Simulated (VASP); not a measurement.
# Electron bands of TlBr

TlBr (space group Pm3̄m, No. 221); a = 3.980 Å. The plot shows bands computed with PBE and spin–orbit coupling in VASP (8 × 8 × 8 k-points). Zero is the top of the valence band.

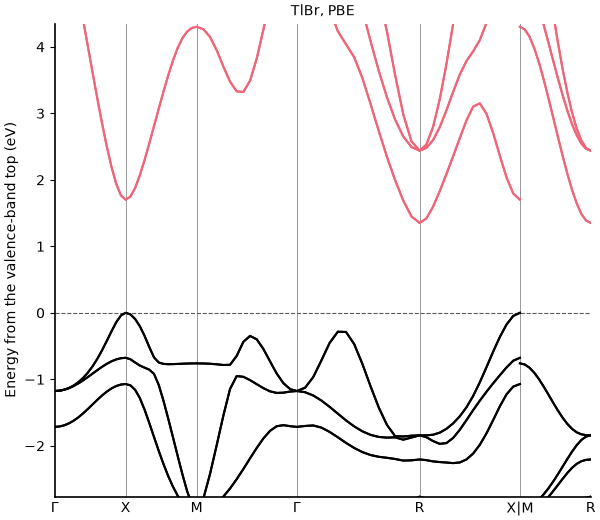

**Where on the path does the valence band peak?** At X.

**Where is the bottom of the conduction band?** At R.

**Is the gap on this path direct, and how large is it?** Indirect, 1.35 eV; the smallest vertical gap is 1.70 eV.

Gaps from PBE tend to fall short of measured ones, often by a third or more.

Run time: 96 s on 4 MPI ranks of AMD EPYC 7R43 (Zen 3), shared host (VASP, SCF and bands, PBE, spin-orbit, TlBr, 2 atoms, k-mesh 8×8×8, cutoff 400 eV).
